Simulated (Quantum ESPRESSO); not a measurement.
# Bands by layer and vacuum level of monolayer T-SnSe2, part 5 of 6

Wanted: the bands by layer, the work function or ionisation potential, and valence spectra of monolayer T-SnSe2.

Quantum ESPRESSO 7.5; DFT, PBEsol, plane waves, ultrasoft GBRV pseudopotentials, scalar-relativistic (the session's first sound run).

So far, gap on the k-mesh (eV): step 3 (relaxing the atoms) 0.768; step 4 (self-consistent run) 0.770.

## Step 7: With spin–orbit coupling: self-consistent run

This step: DFT, PBEsol, plane waves, norm-conserving PseudoDojo pseudopotentials, with spin-orbit coupling (Quantum ESPRESSO 7.5).

Spin–orbit coupling splits and shifts levels of heavy atoms, so the bands are solved again with spinors.

Input file scf.in:

```
&control
  calculation = 'scf'
  prefix = 'pes'
  outdir = './tmp'
  pseudo_dir = './pp'
  tprnfor = .true.
/
&system
  ibrav = 0
  nat = 3
  ntyp = 2
  ecutwfc = 86.0
  ecutrho = 344.0
  occupations = 'smearing'
  nbnd = 62
  smearing = 'fd'
  degauss = 0.00147
  noncolin = .true.
  lspinorb = .true.
/
&electrons
  conv_thr = 1.8e-08
  mixing_beta = 0.3
  electron_maxstep = 120
  mixing_mode = 'local-TF'
/
ATOMIC_SPECIES
Se 78.9710 Se.upf
Sn 118.7100 Sn.upf
CELL_PARAMETERS angstrom
 3.810999840 0.000000000 0.000000000
 -1.905499920 3.300421140 0.000000000
 0.000000000 0.000000000 18.055728380
ATOMIC_POSITIONS crystal
Se 0.333333330 0.666666670 0.587431920
Sn 0.000000000 0.000000000 0.500000000
Se 0.666666670 0.333333330 0.412568080
K_POINTS automatic
12 12 1 0 0 0
```

Started as:

```
OMP_NUM_THREADS=1 mpirun -n 4 pw.x -nk 4 -in scf.in > scf.out
```

The log of the run:

```text
[banner, memory and clock lines left out]
Program PWSCF v.7.5 starts

          URL

     Message from routine setup:
     using ibrav=0 with symmetry is DISCOURAGED, use correct ibrav instead

     G-vector sticks info

     bravais-lattice index     =            0
     lattice parameter (alat)  =       7.2017  a.u.
     unit-cell volume          =    1532.5685 (a.u.)^3
     number of atoms/cell      =            3
     number of atomic types    =            2
     number of electrons       =        46.00
     number of Kohn-Sham states=           62
     kinetic-energy cutoff     =      86.0000  Ry
     charge density cutoff     =     344.0000  Ry
     scf convergence threshold =      1.8E-08
     mixing beta               =       0.3000
     number of iterations used =            8  local-TF  mixing
     Exchange-correlation= PBESOL
                           (   1   4  10   8   0   0   0)
     Non magnetic calculation with spin-orbit

     celldm(1)=   7.201746  celldm(2)=   0.000000  celldm(3)=   0.000000
     celldm(4)=   0.000000  celldm(5)=   0.000000  celldm(6)=   0.000000

     crystal axes: (cart. coord. in units of alat)
               a(1) = (   1.000000   0.000000   0.000000 )
               a(2) = (  -0.500000   0.866025   0.000000 )
               a(3) = (   0.000000   0.000000   4.737793 )

     reciprocal axes: (cart. coord. in units 2 pi/alat)
               b(1) = (  1.000000  0.577351 -0.000000 )
               b(2) = (  0.000000  1.154701  0.000000 )
               b(3) = (  0.000000 -0.000000  0.211069 )

     PseudoPot. # 1 for Se read from file:
     ./pp/Se.upf
     Pseudo is Norm-conserving + core correction, Zval = 16.0
     Generated using ONCVPSP code by D. R. Hamann
     Using radial grid of 1214 points, 10 beta functions with:
                l(1) =   0
                l(2) =   0
                l(3) =   1
                l(4) =   1
                l(5) =   1
                l(6) =   1
                l(7) =   2
                l(8) =   2
                l(9) =   2
               l(10) =   2

     PseudoPot. # 2 for Sn read from file:
     ./pp/Sn.upf
     Pseudo is Norm-conserving + core correction, Zval = 14.0
     Generated using ONCVPSP code by D. R. Hamann
     Using radial grid of 1648 points, 10 beta functions with:
                l(1) =   0
                l(2) =   0
                l(3) =   1
                l(4) =   1
                l(5) =   1
                l(6) =   1
                l(7) =   2
                l(8) =   2
                l(9) =   2
               l(10) =   2

     atomic species   valence    mass     pseudopotential
     Se               16.00    78.97100     Se( 1.00)
     Sn               14.00   118.71000     Sn( 1.00)

     12 Sym. Ops., with inversion, found

   Cartesian axes

     site n.     atom                  positions (alat units)
         1        Se     tau(   1) = (  -0.0000000   0.5773500   2.7831308  )
         2        Sn     tau(   2) = (   0.0000000   0.0000000   2.3688965  )
         3        Se     tau(   3) = (   0.5000000   0.2886750   1.9546622  )

     number of k points=    19  Fermi-Dirac smearing, width (Ry)=  0.0015
                       cart. coord. in units 2pi/alat
        k(    1) = (   0.0000000   0.0000000   0.0000000), wk =   0.0069444
        k(    2) = (   0.0000000   0.0962251   0.0000000), wk =   0.0416667
        k(    3) = (   0.0000000   0.1924502   0.0000000), wk =   0.0416667
        k(    4) = (   0.0000000   0.2886753   0.0000000), wk =   0.0416667
        k(    5) = (   0.0000000   0.3849004   0.0000000), wk =   0.0416667
        k(    6) = (   0.0000000   0.4811254   0.0000000), wk =   0.0416667
        k(    7) = (   0.0000000  -0.5773505   0.0000000), wk =   0.0208333
        k(    8) = (   0.0833333   0.1443376   0.0000000), wk =   0.0416667
        k(    9) = (   0.0833333   0.2405627   0.0000000), wk =   0.0833333
        k(   10) = (   0.0833333   0.3367878   0.0000000), wk =   0.0833333
        k(   11) = (   0.0833333   0.4330129   0.0000000), wk =   0.0833333
        k(   12) = (   0.0833333   0.5292380   0.0000000), wk =   0.0833333
        k(   13) = (   0.1666667   0.2886753   0.0000000), wk =   0.0416667
        k(   14) = (   0.1666667   0.3849004   0.0000000), wk =   0.0833333
        k(   15) = (   0.1666667   0.4811254   0.0000000), wk =   0.0833333
        k(   16) = (   0.1666667   0.5773505   0.0000000), wk =   0.0416667
        k(   17) = (   0.2500000   0.4330129   0.0000000), wk =   0.0416667
        k(   18) = (   0.2500000   0.5292380   0.0000000), wk =   0.0833333
        k(   19) = (   0.3333333   0.5773505   0.0000000), wk =   0.0138889

     Dense  grid:   165213 G-vectors     FFT dimensions: (  45,  45, 216)

     Initial potential from superposition of free atoms

     starting charge      45.9984, renormalised to      46.0000

     negative rho (up, down):  1.801E-05 0.000E+00
     Starting wfcs are   54 randomized atomic wfcs +    8 random wfcs

     per-process dynamical memory:   445.8 Mb

     Self-consistent Calculation

     iteration #  1     ecut=    86.00 Ry     beta= 0.30
     Davidson diagonalization with overlap
     ethr =  1.00E-02,  avg # of iterations =  7.8

     Threshold (ethr) on eigenvalues was too large:
     Diagonalizing with lowered threshold

     Davidson diagonalization with overlap
     ethr =  1.50E-04,  avg # of iterations =  7.1

     total energy              =    -641.61540992 Ry
     estimated scf accuracy    <       0.06794279 Ry

     iteration #  2     ecut=    86.00 Ry     beta= 0.30
     Davidson diagonalization with overlap
     ethr =  1.48E-04,  avg # of iterations =  1.0

     negative rho (up, down):  6.133E-06 0.000E+00

     total energy              =    -641.59796952 Ry
     estimated scf accuracy    <       0.03978055 Ry

     iteration #  3     ecut=    86.00 Ry     beta= 0.30
     Davidson diagonalization with overlap
     ethr =  8.65E-05,  avg # of iterations =  3.9

     total energy              =    -641.60384337 Ry
     estimated scf accuracy    <       0.00073104 Ry

     iteration #  4     ecut=    86.00 Ry     beta= 0.30
     Davidson diagonalization with overlap
     ethr =  1.59E-06,  avg # of iterations =  8.3

     total energy              =    -641.60386777 Ry
     estimated scf accuracy    <       0.00020457 Ry

     iteration #  5     ecut=    86.00 Ry     beta= 0.30
     Davidson diagonalization with overlap
     ethr =  4.45E-07,  avg # of iterations =  3.3

     total energy              =    -641.60387458 Ry
     estimated scf accuracy    <       0.00006114 Ry

     iteration #  6     ecut=    86.00 Ry     beta= 0.30
     Davidson diagonalization with overlap
     ethr =  1.33E-07,  avg # of iterations =  1.9

     total energy              =    -641.60387012 Ry
     estimated scf accuracy    <       0.00003926 Ry

     iteration #  7     ecut=    86.00 Ry     beta= 0.30
     Davidson diagonalization with overlap
     ethr =  8.53E-08,  avg # of iterations =  3.2

     total energy              =    -641.60387908 Ry
     estimated scf accuracy    <       0.00001339 Ry

     iteration #  8     ecut=    86.00 Ry     beta= 0.30
     Davidson diagonalization with overlap
     ethr =  2.91E-08,  avg # of iterations =  2.8

     total energy              =    -641.60388332 Ry
     estimated scf accuracy    <       0.00000339 Ry

     iteration #  9     ecut=    86.00 Ry     beta= 0.30
     Davidson diagonalization with overlap
     ethr =  7.37E-09,  avg # of iterations =  4.3

     total energy              =    -641.60388746 Ry
     estimated scf accuracy    <       0.00000060 Ry

     iteration # 10     ecut=    86.00 Ry     beta= 0.30
     Davidson diagonalization with overlap
     ethr =  1.29E-09,  avg # of iterations =  6.4

     total energy              =    -641.60388772 Ry
     estimated scf accuracy    <       0.00000008 Ry

     iteration # 11     ecut=    86.00 Ry     beta= 0.30
     Davidson diagonalization with overlap
     ethr =  1.67E-10,  avg # of iterations =  2.0

     negative rho (up, down):  2.854E-07 0.000E+00

     total energy              =    -641.60388803 Ry
     estimated scf accuracy    <       0.00000003 Ry

     iteration # 12     ecut=    86.00 Ry     beta= 0.30
     Davidson diagonalization with overlap
     ethr =  6.66E-11,  avg # of iterations =  5.3

     End of self-consistent calculation

          k = 0.0000 0.0000 0.0000 ( 20753 PWs)   bands (ev):

   -48.4162 -48.4162 -48.4161 -48.4161 -48.3746 -48.3746 -48.3743 -48.3743
   -47.5305 -47.5305 -47.5305 -47.5305 -47.4949 -47.4949 -47.4947 -47.4947
   -47.4771 -47.4771 -47.4769 -47.4769 -22.8033 -22.8033 -22.7793 -22.7793
   -21.7787 -21.7787 -21.7462 -21.7462 -21.7374 -21.7374 -14.7779 -14.7779
   -13.3840 -13.3840  -6.7770  -6.7770  -2.3548  -2.3548  -1.7116  -1.7116
    -1.4424  -1.4424  -1.3639  -1.3639  -1.0808  -1.0808   0.4921   0.4921
     1.8526   1.8526   3.2670   3.2670   3.6848   3.6848   4.4995   4.4995
     4.6928   4.6928   5.6099   5.6100   6.8994   6.8994

          k = 0.0000 0.0962 0.0000 ( 20729 PWs)   bands (ev):

   -48.4162 -48.4162 -48.4161 -48.4161 -48.3746 -48.3746 -48.3743 -48.3743
   -47.5305 -47.5305 -47.5304 -47.5304 -47.4949 -47.4949 -47.4947 -47.4947
   -47.4771 -47.4771 -47.4769 -47.4769 -22.8028 -22.8028 -22.7797 -22.7797
   -21.7779 -21.7779 -21.7478 -21.7478 -21.7367 -21.7367 -14.7097 -14.7097
   -13.3352 -13.3352  -6.7919  -6.7919  -2.4453  -2.4453  -2.1551  -2.1551
    -1.8599  -1.8599  -1.5574  -1.5574  -1.1239  -1.1239   0.8950   0.8950
     2.3063   2.3063   3.2524   3.2524   3.7196   3.7196   4.6685   4.6685
     4.7498   4.7498   5.7615   5.7616   6.7184   6.7184

          k = 0.0000 0.1925 0.0000 ( 20695 PWs)   bands (ev):

   -48.4161 -48.4161 -48.4161 -48.4161 -48.3745 -48.3745 -48.3743 -48.3743
   -47.5304 -47.5304 -47.5304 -47.5304 -47.4949 -47.4949 -47.4947 -47.4947
[...]
5.0839   5.0839   6.0414   6.0414   6.2550   6.2550

          k = 0.0000 0.2887 0.0000 ( 20658 PWs)   bands (ev):

[...]
5.6316   5.6317   5.8131   5.8131   6.5884   6.5884

          k = 0.0000 0.3849 0.0000 ( 20606 PWs)   bands (ev):

[...]
5.8673   5.8673   6.3904   6.3904   7.0625   7.0625

          k = 0.0000 0.4811 0.0000 ( 20618 PWs)   bands (ev):

[...]
6.6003   6.6003   7.1458   7.1459   7.8060   7.8060

          k = 0.0000-0.5774 0.0000 ( 20636 PWs)   bands (ev):

[...]
7.5181   7.5181   7.5822   7.5824   7.8020   7.8020

          k = 0.0833 0.1443 0.0000 ( 20713 PWs)   bands (ev):

[...]
4.9300   4.9301   6.0227   6.0227   6.3332   6.3332

          k = 0.0833 0.2406 0.0000 ( 20671 PWs)   bands (ev):

[...]
5.3900   5.3900   5.9701   5.9701   6.4611   6.4611

          k = 0.0833 0.3368 0.0000 ( 20642 PWs)   bands (ev):

[...]
5.8085   5.8085   6.1431   6.1431   6.8565   6.8565

          k = 0.0833 0.4330 0.0000 ( 20624 PWs)   bands (ev):

[...]
6.2941   6.2941   6.8391   6.8391   7.4613   7.4613

          k = 0.0833 0.5292 0.0000 ( 20607 PWs)   bands (ev):

[...]
7.1284   7.1284   7.6309   7.6309   8.1029   8.1030

          k = 0.1667 0.2887 0.0000 ( 20633 PWs)   bands (ev):

[...]
5.7806   5.7806   6.2087   6.2087   6.5710   6.5710

          k = 0.1667 0.3849 0.0000 ( 20613 PWs)   bands (ev):

[...]
6.2058   6.2058   6.6416   6.6416   6.9191   6.9191

          k = 0.1667 0.4811 0.0000 ( 20633 PWs)   bands (ev):

[...]
6.8684   6.8684   7.3834   7.3834   7.8355   7.8355

          k = 0.1667 0.5774 0.0000 ( 20632 PWs)   bands (ev):

[...]
7.7113   7.7113   7.7455   7.7455   7.9935   7.9935

          k = 0.2500 0.4330 0.0000 ( 20607 PWs)   bands (ev):

[...]
6.3422   6.3422   6.8844   6.8844   7.3733   7.3733

          k = 0.2500 0.5292 0.0000 ( 20645 PWs)   bands (ev):

[...]
3.8924   3.8924   4.3284   4.3284   5.2749   5.2749   6.1838   6.1838
     7.3671   7.3671   7.5186   7.5186   7.8109   7.8109

          k = 0.3333 0.5774 0.0000 ( 20658 PWs)   bands (ev):

   -48.4159 -48.4159 -48.4159 -48.4159 -48.3744 -48.3744 -48.3744 -48.3744
   -47.5301 -47.5301 -47.5301 -47.5301 -47.4949 -47.4949 -47.4948 -47.4948
   -47.4768 -47.4768 -47.4768 -47.4768 -22.7955 -22.7955 -22.7872 -22.7872
   -21.7728 -21.7728 -21.7673 -21.7673 -21.7226 -21.7226 -12.8180 -12.8180
   -12.8057 -12.8057  -8.3524  -8.3524  -4.8964  -4.8964  -4.8865  -4.8865
    -4.5024  -4.5024  -2.0376  -2.0376  -1.9664  -1.9664   0.7315   0.7315
     4.0546   4.0546   4.2308   4.2308   5.5324   5.5324   6.9888   6.9888
     7.5622   7.5622   7.6234   7.6234   7.6938   7.6938

     the Fermi energy is    -0.7192 ev

!    total energy              =    -641.60388803 Ry
     estimated scf accuracy    <          3.8E-09 Ry
     smearing contrib. (-TS)   =      -0.00000000 Ry
     internal energy E=F+TS    =    -641.60388803 Ry

     The total energy is F=E-TS. E is the sum of the following terms:
     one-electron contribution =   -2119.29491568 Ry
     hartree contribution      =    1059.11399402 Ry
     xc contribution           =    -139.48888479 Ry
     ewald contribution        =     558.06591842 Ry

     convergence has been achieved in  12 iterations

     Forces acting on atoms (cartesian axes, Ry/au):

     atom    1 type  1   force =     0.00000000    0.00000000    0.00352219
     atom    2 type  2   force =     0.00000000   -0.00000000    0.00000000
     atom    3 type  1   force =     0.00000000    0.00000000   -0.00352219

     Total force =     0.004981     Total SCF correction =     0.000091

     XML data file, charge density, pseudopotentials, collected wavefunctions

                                        0.00s GPU  (     328 calls)
```

Run time: 4.2 min. Hardware: 4 MPI ranks of AMD EPYC 7R43, shared host; 17 min of CPU time.

This step gave:

```yaml
free_energy: -8729.4656 eV
fermi_energy: -0.7192 eV
gap_on_the_k_mesh: 0.7268 eV
```

## Step 8: With spin–orbit coupling: planar potential

pp.x writes the bare plus Hartree potential and average.x takes its planar mean, whose flat part in the vacuum is the vacuum level.

Input file pp.in:

```
&inputpp
  prefix = 'pes'
  outdir = './tmp'
  filplot = 'v.dat'
  plot_num = 11
/
```

Input file average.in:

```
1
v.dat
1.0
400
3
3.779
```

Started as:

```
OMP_NUM_THREADS=1 pp.x -in pp.in > pp.out
OMP_NUM_THREADS=1 average.x < average.in > average.out
```

The log of the run:

```text
[banner, memory and clock lines left out]
Program POST-PROC v.7.5 starts

          URL

     ./tmp/pes.save/

     IMPORTANT: XC functional enforced from input :
     Exchange-correlation= PBESOL
                           (   1   4  10   8   0   0   0)
     Any further DFT definition will be discarded
     Please, verify this is what you really want

     G-vector sticks info

     Calling punch_plot, plot_num =  11
     Writing data to file  v.dat
     Message from routine chdens:
     namelist plot not found or invalid, exiting
```

It took 3.3 s on 1 MPI rank.

This step gave:

```yaml
ionisation_potential_upper_face: 5.980 eV
upper_vacuum_level_less_the_lowest_empty_level_kohn_sham_affinity: 5.254 eV
ionisation_potential_lower_face: 5.980 eV
```

From the valence-band maximum. Planar mean, electrostatic potential against z:

```tsv
z (Å)	planar mean, electrostatic potential (eV)
0	5.98
1	5.98
2	5.98
3	5.98
4	5.98
5	5.95
6	5.43
7	-3.15
8	-4.62
9	-11.4
10	-4.25
11	-4.11
12	5.33
13	5.95
14	5.98
15	5.98
16	5.98
17	5.98
18	5.98
```

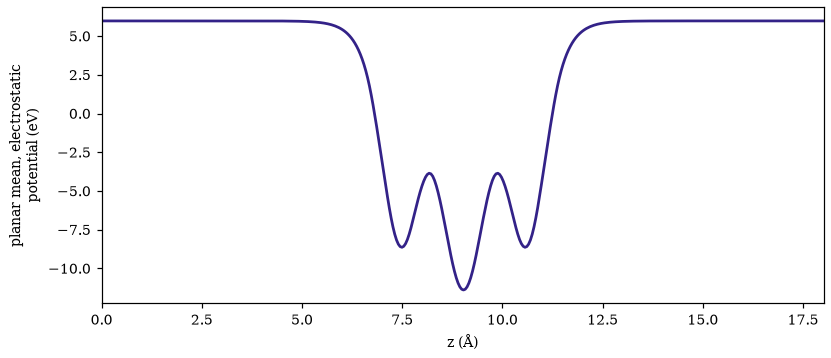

Planar mean, electrostatic potential, plotted against z.

(Continued in part 6 of 6.)

[Logs are printed without paths, hosts, clocks, repeated set-up lines and the standing remarks that a program may print on its own settings, such as how far it seeks lower states.]

[Hosts, paths, dates, database ids (printed as entryN), source tags and the programs' standing remarks are cut or masked in the printed files.]

[Maps of the electrostatic potential energy from the unnamed code leave out the sawtooth potential of an applied field or a dipole correction, so their vacuum need not be flat; work functions include it.]
